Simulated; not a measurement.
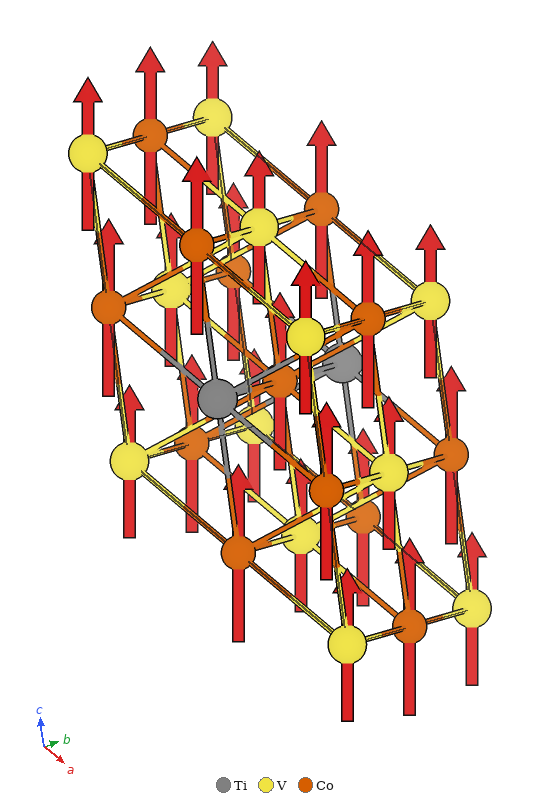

Ball-and-stick drawing of the structure, looking slightly off an axis. Atoms at the boundary of the simulation cell (the box) are drawn once for each face, edge or corner they touch. Arrows are the site magnetic moments above 0.25 μB; longer means larger, and red and blue are up and down (without spin-orbit coupling the axis itself is arbitrary).

This is the state reached for TiV3Co4. All computed values are from DFT PBEsol, scalar-relativistic, plane waves, PAW. Settings: plane waves up to 420 eV, k-point mesh 10×10×10, Gaussian smearing of 0.1 eV, collinear spins.

> Which kind of magnetic order is this?

Ferromagnetic (within this cell). Site moments: 3 V +0.7 μB and 4 Co +1.1 μB. The net spin moment of the whole cell is 6.5 μB.

Origin of the cell: a structure listed in the Materials Project, with elements exchanged, so it need not be a known form of the compound. The picture shows the end point of a geometry optimisation with DFT PBEsol, scalar-relativistic, plane waves, PAW.

Cost: the PBEsol cell relaxation behind this (8 atoms in its input) took 3.9 min (wall time) on one thread of Intel Xeon at 2.5 GHz (Skylake/Cascade Lake), with a peak memory of 0.87 GiB. The host was shared, so the time is rough. The program was a development build.
